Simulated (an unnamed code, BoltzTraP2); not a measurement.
## AgCl: band edges, effective masses and transport

Aim: where do the bands of AgCl have their extrema, how heavy are electrons and holes, and what Seebeck coefficient follows?

Main program and level: unnamed code; DFT PBEsol, scalar-relativistic, plane waves, PAW.

The database entry behind the starting cell lists a pressure of 8.6 GPa, so it need not match the best structure at ambient conditions.

## Step 1: The structure

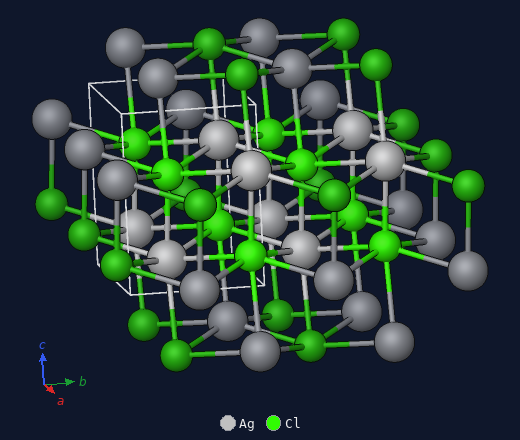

The cell as given, slightly off an axis (silver light grey, chlorine green). 2×2×1 cells are drawn. Some periodic images of atoms are drawn too.

## Step 2: A first look on a coarse mesh

A cheap first run: it tells metal from semiconductor and sets the mesh and the occupations of what follows.

Contents of input.yaml:

```yaml
crystal:
  lattice:
    - [3.53, 0.0, 0.0]
    - [0.0, 4.011, 0.0]
    - [-0.972551, 0.0, 5.152009]
  atoms:
    - { symbol: Ag, position: [0.157, 0.25, 0.21] }
    - { symbol: Ag, position: [0.843, 0.75, 0.79] }
    - { symbol: Cl, position: [0.308, 0.25, 0.705] }
    - { symbol: Cl, position: [0.692, 0.75, 0.295] }
kpoints:
  mp_grid: { grid: [6, 4, 4] }
hamiltonian:
  xc: pbesol
scf:
  occupations: { method: gaussian, width: 0.05 }
output:
  forces: true
  stress: true
  eigenvalues: true
```

Run with:

```bash
$ dft run input.yaml --threads 2 --pin off --max-ram 5120MiB --backend cpu --events-out ev --progress --plain --runs-dir out
```

Numbers of over 12 decimals in the logs are rounded to 6 here.

Log:

```text
Engine: dft, x86_64-unknown-linux-gnu
Pseudopotentials: kind: paw
Pseudopotential: Ag, paw, valence charge 19, recommended cutoff 420 eV (normal), Ag.paw
Pseudopotential: Cl, paw, valence charge 7, recommended cutoff 420 eV (normal), Cl.paw
Functional definition: PBEsol
  exchange = pbesol_x
  correlation = pbesol_c
Crystal: 4 atoms, lattice volume = 72.946 Å³
Basis set: ecut = 420 eV, 1421 PW (Γ), exchange–correlation on 48×54×72 points (8 copies of the dense FFT grid, shifted against one another)
Bands: 32, of which v1, the nominal top of the filled ones, is band 26 counted from 1 (25 counted from 0)
Symmetry: 4 space group operations
Space group: P21/m (ITA 11), of the structure as read, at distance tolerance 4.2e-5 Å
k-points: 42 of 96
Non-local potential: Ag, projectors of the file, l = 0: 3, l = 1: 2, l = 2: 2, l = 3: 1
Non-local potential: Cl, projectors of the file, l = 0: 2, l = 1: 2, l = 2: 2
PAW form: soft (Blöchl's): semilocal exchange-correlation on the pseudo side does not see the compensation charge
PAW frozen core: Ag, regenerated for the run's functional, and the local potential with it (the file was generated under x = pbe(κ = 0.804, μ = 0.219515), c = pbe(β = 0.066725))
PAW frozen core: Cl, regenerated for the run's functional, and the local potential with it (the file was generated under x = pbe(κ = 0.804, μ = 0.219515), c = pbe(β = 0.066725))
PAW one-centre angular grid: Ag, 590 points (default); XC on 64 Gauss nodes
PAW one-centre angular grid: Cl, 110 points (default); XC on 64 Gauss nodes
Initial density: superposition of atomic densities (neutral atoms: chi_scale 0, normalization atom), corrected by the library's trained network
Initial wavefunctions: pseudopotential atomic-orbital guess
Functional: x = pbesol(κ = 0.804, μ = 0.123457), c = pbesol(β = 0.046)
SCF iter   1: F=—  HF=-17167.408348 eV  |F-HF|=—  |Δ(HF+E_count)|=         —  Δρ=8.61e-3  dr2=5.50e-2  ethr=1.77e-3  ⟨swp⟩=5.9  Hψ=5077  notcnv=0
preconditioner: auto → Resta (q_TF=auto, 2.579 Å⁻¹)  ε∞=7.0  [insulator: Δε(μ)=0.526 eV  Ē_g=10.686 eV  σ=0.050 eV  W_gap=1.00  n_scr=24 (ndim 8)  ℏωp=26.1 eV  f_vac=0.004  D(μ)=0.00/eV (n_scr^D=0)  ε∞_Penn≈7.0]
SCF iter   2: F=—  HF=-17167.394243 eV  |F-HF|=—  |Δ(HF+E_count)|=   1.41e-2  Δρ=2.97e-3  dr2=7.13e-3  ethr=1.06e-4  ⟨swp⟩=2.1  Hψ=2421  notcnv=0  defer=68
SCF iter   3: F=—  HF=-17167.392382 eV  |F-HF|=—  |Δ(HF+E_count)|=   1.86e-3  Δρ=9.75e-4  dr2=6.28e-4  ethr=1.37e-5  ⟨swp⟩=2.2  Hψ=1819  notcnv=0  defer=26
automatic band count: iteration 3 solves 31 bands in place of 32: the levels show a gap, and the empty bands left out lie too high to hold charge; the band table lists the bands solved (type scf.n_extra_bands for more)
SCF iter   4: F=—  HF=-17167.392358 eV  |F-HF|=—  |Δ(HF+E_count)|=   2.42e-5  Δρ=2.82e-4  dr2=3.85e-5  ethr=1.21e-6  ⟨swp⟩=2.7  Hψ=2115  notcnv=0  defer=26
SCF iter   5: F=—  HF=-17167.392349 eV  |F-HF|=—  |Δ(HF+E_count)|=   8.43e-6  Δρ=4.58e-5  dr2=1.38e-6  ethr=7.40e-8  ⟨swp⟩=2.8  Hψ=2088  notcnv=0  defer=26
SCF iter   6: F=-17167.392351 eV  HF=-17167.392351 eV  |F-HF|=2.24e-8  |Δ(HF+E_count)|=   1.32e-6  Δρ=9.23e-6  dr2=6.23e-8  ethr=1.92e-10  ⟨swp⟩=6.9  Hψ=5427  notcnv=0
SCF 1 converged in 6 iterations: F = -17167.392351 eV  dr2 = 6.23e-8
  greatest PAW one-centre occupation: 1.001 electrons in one spin orbital (limit 2), on the Ag atom at site 1 (counted from 0), in its partial waves of l = 0
SCF converged after 6 iterations
Free energy (F): -17167.392351 eV
Harris-Foulkes:  -17167.392351 eV  (|F-HF|=2.24e-8)
Internal energy: -17167.392351 eV  (E = F + TS)
E sigma→0 (E₀):  -17167.392351 eV
Fermi energy:    10.778640 eV
--- Per-component energies (eV) ---
  E_band       = -615.026626
  E_kinetic    = 1380.673672
  E_local      = -5970.244799  (includes V_loc(G=0)·N_el)
  E_nonlocal   = 230.512609
  E_hartree    = 2639.332887
  E_xc         = -577.246273
  E_vxc        = -708.815289  (∫ρ·V_xc dr)
  E_paw        = -8958.587669  (= ΣΔE_a)
  E_vpaw       = -825.831761  (= ΣTr[D̂ρ^β])
  E_aug_tail   = 0.000782  (compensation charges beyond the density's cutoff)
  E_ewald      = -5912.635902
  E_core_change = 0.802342  (= ΣΔE_core)
  E_smearing   = -0.000000  (= −TS)
  E_closure    = -0.000000  (closes the sum)
  Σ components = -17167.392351   (vs F -17167.392351, Δ=0.00e0)
--- Forces (eV/Å), atoms counted from 1 ---
  atom   1  Ag     0.01643404     0.00000000    -0.53434845
  atom   2  Ag    -0.01643404    -0.00000000     0.53434845
  atom   3  Cl     0.01750277    -0.00000000     0.83888303
  atom   4  Cl    -0.01750277     0.00000000    -0.83888303
  max |Σ_I F_I| component: 2.22e-16 eV/Å
--- Stress (GPa, compression-positive) ---
        4.856765       0.000000       0.222462
        0.000000       3.822176      -0.000000
        0.222462      -0.000000       5.494046
  P = ⅓ Tr σ = 4.7243 GPa (47.243 kbar)
--- Band table (eV; the first three rows and the last of 42) ---
  k-point 0: bands = [... 22 lower, 8.2861, 8.6621, 8.6968, 8.8140, 11.0828, 13.4603, 18.1625, 19.6131, ... 1 higher]
  k-point 1: bands = [... 22 lower, 8.5238, 8.6772, 8.9320, 9.1850, 12.1681, 13.9821, 18.1549, 18.5564, ... 1 higher]
  k-point 2: bands = [... 22 lower, 8.4338, 8.6980, 9.1378, 9.2727, 13.6746, 14.9616, 16.4325, 18.3744, ... 1 higher]
  k-point 41: bands = [... 22 lower, 8.6404, 8.6404, 9.2190, 9.2190, 14.4818, 14.4818, 17.9640, 17.9640, ... 1 higher]
```

The job ended after 1.8 s (2 threads of Intel Xeon Platinum 8375C at 2.90GHz (Ice Lake), shared host; peak memory 0.42 GiB).

In the SCF lines HF is the Harris–Foulkes energy and dr2 the Hartree energy of the density residual, in eV; the loop may stop once dr2 is under the threshold and the program's other checks hold. Hψ counts applications of the Hamiltonian.

A gap read on the k-mesh alone can miss the band edges.

This step gave:

- free energy: -17167.3924 eV
- pressure: 4.724 GPa
- energy per atom: -4291.8481 eV
- volume per atom: 18.24 Å³
- VBM k: -0.5, 0, -0.5
- CBM k: 0, 0, 0
- gap on the ground-state mesh: 0.6084 eV
- direct gap on the ground-state mesh: 2.269 eV

Force by atom:

```csv
atom,x (eV/Å),y (eV/Å),z (eV/Å),size
Ag1,0.016,0.000,-0.534,0.535
Ag2,-0.016,0.000,0.534,0.535
Cl3,0.018,0.000,0.839,0.839
Cl4,-0.018,0.000,-0.839,0.839
```

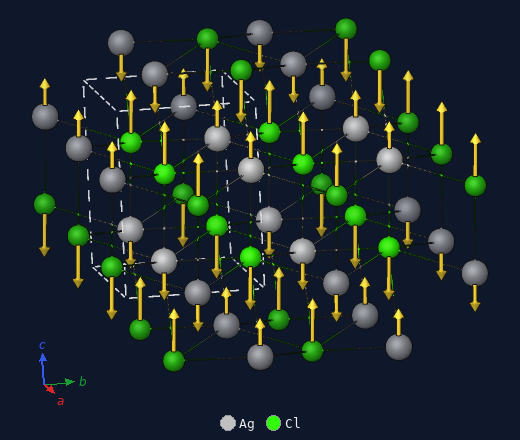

Force as arrows, the longest 0.839 eV/Å. 2×2×1 cells are drawn. Some periodic images of atoms are drawn too.

The cell starts compressed (4.7 GPa), and the mesh shows a gap of 0.61 eV.

## Step 3: The cell as tabulated

The cell keeps its given size, so that the results do not carry the functional's error in volume. The ions relax in it.

input.yaml, the sections that differ from step 2:

```yaml
kpoints:
  mp_grid: { grid: [8, 8, 6] }
scf:
  occupations: { method: gaussian, width: 0.02 }
output:
  forces: true
  stress: true
  eigenvalues: true
  populations: true
  write_density: true
  write_potential: true
  elf: true
  volumetric_format: npy
relax:
  adjacent_minimum: "off"
  f_tol: 0.001
  max_steps: 60
# crystal, hamiltonian: as in step 2
```

Log:

```text
Warning: output.stress: scf.convergence.dr2_threshold = 1e-9 eV (the default of a walk held to its f_tol) is looser than the 4e-10 eV advised for a printed stress (1e-10 eV for each atom of the cell: 4). What an SCF threshold leaves in a stress goes as its square root, and in the free energy as the threshold itself, and one threshold admits the most on a small cell: [figures from the program's tests cut] Every solve  [...]
[...]
Crystal: 4 atoms, lattice volume = 72.946 Å³
Basis set: ecut = 420 eV, 1421 PW (Γ), exchange–correlation on 48×54×72 points (8 copies of the dense FFT grid, shifted against one another)
Bands: 32, of which v1, the nominal top of the filled ones, is band 26 counted from 1 (25 counted from 0)
Symmetry: 4 space group operations
[...]
k-points: 130 of 384
[...]
SCF iter   1: F=—  HF=-17167.412067 eV  |F-HF|=—  |Δ(HF+E_count)|=         —  Δρ=8.66e-3  dr2=5.58e-2  ethr=1.77e-3  ⟨swp⟩=5.4  Hψ=15831  notcnv=0  defer=1
[...]
SCF iter   6: F=-17167.395848 eV  HF=-17167.395848 eV  |F-HF|=1.84e-8  |Δ(HF+E_count)|=   1.31e-6  Δρ=9.52e-6  dr2=6.68e-8  ethr=1.92e-10  ⟨swp⟩=12.0  Hψ=30246  notcnv=0
SCF 1 converged in 6 iterations: F = -17167.395848 eV  dr2 = 6.68e-8
[...]
relax step   1: F+E_penalty+E_count = -17167.39584768 eV  Δ(F+E_penalty+E_count) = +0.000e0 eV  max|allowed force component| = 8.418e-1 eV/Å  Δτ_max = 0.0000 Å  (6 SCF iters, dr2 threshold 1.00e-7 eV, accepted)
[...]
iter 1 solved again at ethr=1.36e-4 eV; its pass at ethr=3.10e-3 eV (dr2=7.07e-2 eV) is discarded
[...]
SCF iter   5: F=-17167.501186 eV  HF=-17167.501184 eV  |F-HF|=2.04e-6  |Δ(HF+E_count)|=   1.55e-5  Δρ=9.40e-5  dr2=6.38e-6  ethr=8.52e-8  ⟨swp⟩=14.3  Hψ=38062  notcnv=0
SCF 2 converged in 5 iterations: F = -17167.501186 eV  dr2 = 6.38e-6
relax step   2: F+E_penalty+E_count = -17167.50118596 eV  Δ(F+E_penalty+E_count) = -1.053e-1 eV  max|allowed force component| = 1.348e-1 eV/Å  Δτ_max = 0.1336 Å  (5 SCF iters, dr2 threshold 4.43e-5 eV, accepted)
SCF iter   1: F=—  HF=-17167.508734 eV  |F-HF|=—  |Δ(HF+E_count)|=         —  Δρ=2.22e-3  dr2=7.63e-3  ethr=5.15e-5  ⟨swp⟩=4.0  Hψ=10114  notcnv=0  defer=218
[...]
SCF iter   5: F=-17167.506484 eV  HF=-17167.506484 eV  |F-HF|=4.22e-7  |Δ(HF+E_count)|=   2.30e-6  Δρ=2.47e-5  dr2=8.82e-7  ethr=2.19e-9  ⟨swp⟩=11.9  Hψ=30793  notcnv=0
SCF 3 converged in 5 iterations: F = -17167.506484 eV  dr2 = 8.82e-7
relax step   3: F+E_penalty+E_count = -17167.50648386 eV  Δ(F+E_penalty+E_count) = -5.298e-3 eV  max|allowed force component| = 7.765e-2 eV/Å  Δτ_max = 0.0256 Å  (5 SCF iters, dr2 threshold 1.14e-6 eV, accepted)
[...]
relax step   4: F+E_penalty+E_count = -17167.50991619 eV  Δ(F+E_penalty+E_count) = -3.432e-3 eV  max|allowed force component| = 3.444e-3 eV/Å  Δτ_max = 0.0433 Å  (6 SCF iters, dr2 threshold 3.77e-7 eV, accepted)
[...]
relax step   5: F+E_penalty+E_count = -17167.50991625 eV  Δ(F+E_penalty+E_count) = -6.366e-8 eV  max|allowed force component| = 3.506e-3 eV/Å  Δτ_max = 0.0000 Å  (5 SCF iters, accepted)
SCF iter   1: F=—  HF=-17167.509946 eV  |F-HF|=—  |Δ(HF+E_count)|=         —  Δρ=2.67e-4  dr2=5.14e-5  ethr=2.96e-6  ⟨swp⟩=3.0  Hψ=9337  notcnv=0  defer=214
[...]
SCF iter   6: F=-17167.509928 eV  HF=-17167.509928 eV  |F-HF|=2.91e-11  |Δ(HF+E_count)|=  4.37e-11  Δρ=4.13e-7  dr2=1.86e-10  ethr=1.92e-12  ⟨swp⟩=6.0  Hψ=19292  notcnv=0
SCF 6 converged in 6 iterations: F = -17167.509928 eV  dr2 = 1.86e-10
relax step   6: F+E_penalty+E_count = -17167.50992777 eV  Δ(F+E_penalty+E_count) = -1.151e-5 eV  max|allowed force component| = 9.418e-4 eV/Å  Δτ_max = 0.0035 Å  (6 SCF iters, accepted)
SCF converged after 6 iterations
Free energy (F): -17167.509928 eV
[...]
Internal energy: -17167.509928 eV  (E = F + TS)
E sigma→0 (E₀):  -17167.509928 eV
Fermi energy:    10.848661 eV
[...]
--- Forces (eV/Å), atoms counted from 1 ---
  atom   1  Ag     0.00006823     0.00000000    -0.00010582
  atom   2  Ag    -0.00006823    -0.00000000     0.00010582
  atom   3  Cl    -0.00000410    -0.00000000    -0.00094184
  atom   4  Cl     0.00000410     0.00000000     0.00094184
  max |Σ_I F_I| component: 0.00e0 eV/Å
--- Stress (GPa, compression-positive) ---
        4.834599       0.000000      -0.256429
        0.000000       3.630933      -0.000000
       -0.256429      -0.000000       4.139561
  P = ⅓ Tr σ = 4.2017 GPa (42.017 kbar)
--- Band table (eV; the first three rows and the last of 130) ---
  k-point 0: bands = [... 22 lower, 8.5221, 8.7818, 8.8705, 8.8810, 11.1607, 13.2167, 18.3084, 19.3398, ... 2 higher]
  k-point 1: bands = [... 22 lower, 8.4949, 8.7805, 8.9484, 9.1079, 11.7000, 13.4685, 18.2982, 19.0162, ... 2 higher]
  k-point 2: bands = [... 22 lower, 8.4257, 8.6748, 9.0974, 9.1846, 12.8852, 14.1098, 17.7443, 18.5664, ... 2 higher]
  k-point 129: bands = [... 22 lower, 8.5759, 8.5759, 9.1830, 9.1830, 14.2617, 14.2617, 18.2129, 18.2129, ... 2 higher]
--- Relaxed structure (6 steps of the walk, 6 accepted, 0 SCFs on fresh bases) ---
  F+E_penalty+E_count = -17167.50992777 eV   max|allowed force component| = 9.418e-4 eV/Å
  atoms:
    - { symbol: Ag, position: [0.139322, 0.250000, 0.200160] }
    - { symbol: Ag, position: [0.860678, 0.750000, 0.799840] }
    - { symbol: Cl, position: [0.326715, 0.250000, 0.726184] }
    - { symbol: Cl, position: [0.673285, 0.750000, 0.273816] }
--- Löwdin populations: 4 sites ---
  site symbol       q [e]
     0     Ag     18.4375
     1     Ag     18.4375
     2     Cl      7.4478
     3     Cl      7.4478
  spilling = 0.004412 (of n_electrons = 52.000000)
```

It took 32 s on 2 threads; peak memory 0.56 GiB; 63 s of CPU time.

Step by step:

```csv
step,energy less that of the first step (eV),largest force component (eV/Å)
1,0.0000,0.8418
2,-0.1053,0.1348
3,-0.1106,0.0776
4,-0.1141,0.0034
5,-0.1141,0.0035
6,-0.1141,0.0009
```

The run keeps the 4 symmetry operations that it works with, so distortions that break them were not tested.

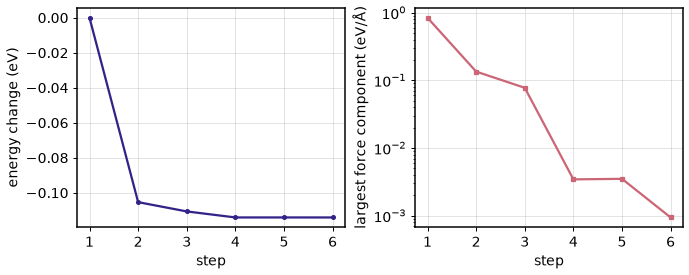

Energy and largest force along the relaxation.

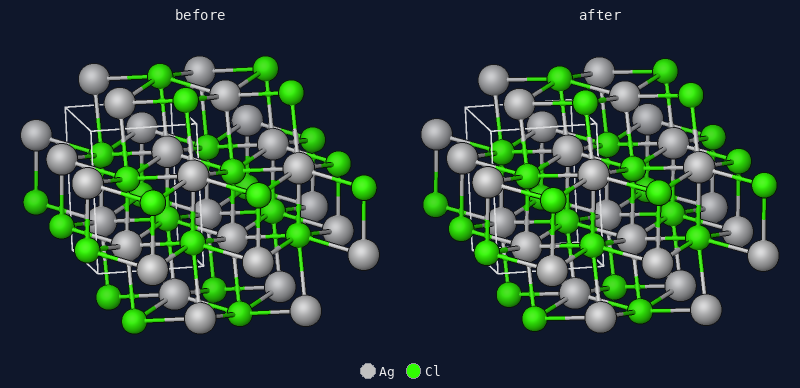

Before and after, at one scale.

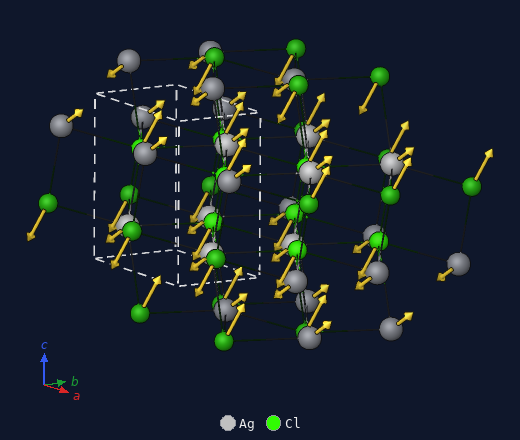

Displacements in the relaxation, exaggerated; the longest in the cell stands for 0.12 Å. 2×2×1 cells are drawn. Some periodic images of atoms are drawn too.

The atoms that moved most (Å):

```csv
atom,dx,dy,dz,length
Cl4,-0.045,0.000,-0.109,0.118
Cl3,0.045,0.000,0.109,0.118
Ag2,0.053,0.000,0.051,0.073
Ag1,-0.053,0.000,-0.051,0.073
```

Numbers from this step:

| Item | Value |
| --- | --- |
| free energy | -17167.5099 eV |
| pressure | 4.202 GPa |
| energy per atom | -4291.8775 eV |
| gap on the ground-state mesh | 0.6241 eV |
| direct gap on the ground-state mesh | 2.280 eV |

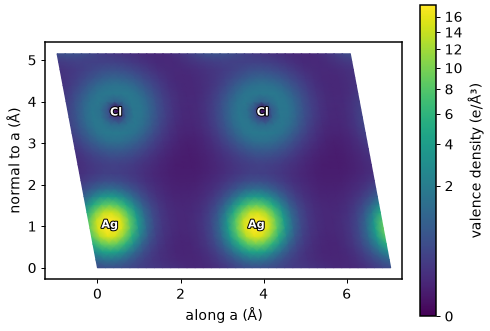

Valence density in the ac plane at fractional y = 0.250, with atoms of Ag and Cl within 0.2 Å of it. It is the smooth field of the valence electrons, not physical close to the nuclei. The colour scale is stretched toward low values.

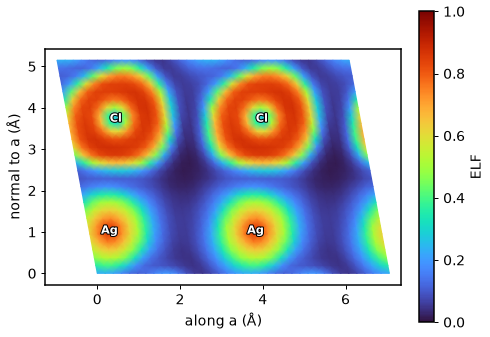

ELF in the ac plane at fractional y = 0.250, with atoms of Ag and Cl within 0.2 Å of it. It is the smooth field of the valence electrons, not physical close to the nuclei.

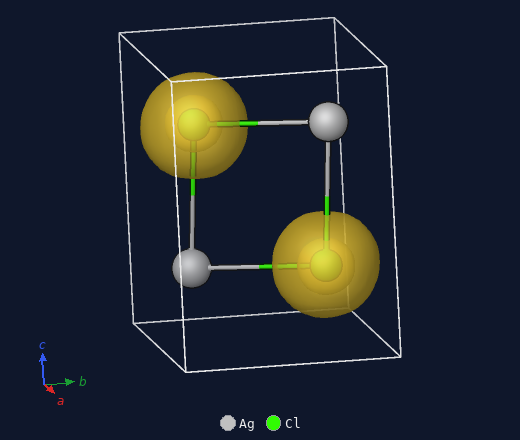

Surface of ELF = 0.8.

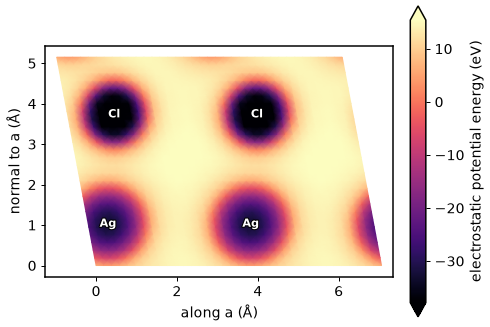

Electrostatic potential energy in the ac plane at fractional y = 0.250, with atoms of Ag and Cl within 0.2 Å of it. With pseudopotentials it is smooth inside the atoms' cores, unlike the true potential.

First to last step the energy falls by 0.114 eV; the largest move, 0.12 Å, is that of Cl4 and 1 other atom alike.

(Part 1 of 3 ends here.)

[Launcher and loader lines and one remark on files are left out of these logs.]

[Logs are printed without paths, hosts, clocks, repeated set-up lines and the standing remarks that a program may print on its own settings, such as how far it seeks lower states.]

[Hosts, paths, dates, database ids (printed as entryN), source tags and the programs' standing remarks are cut or masked in the printed files.]
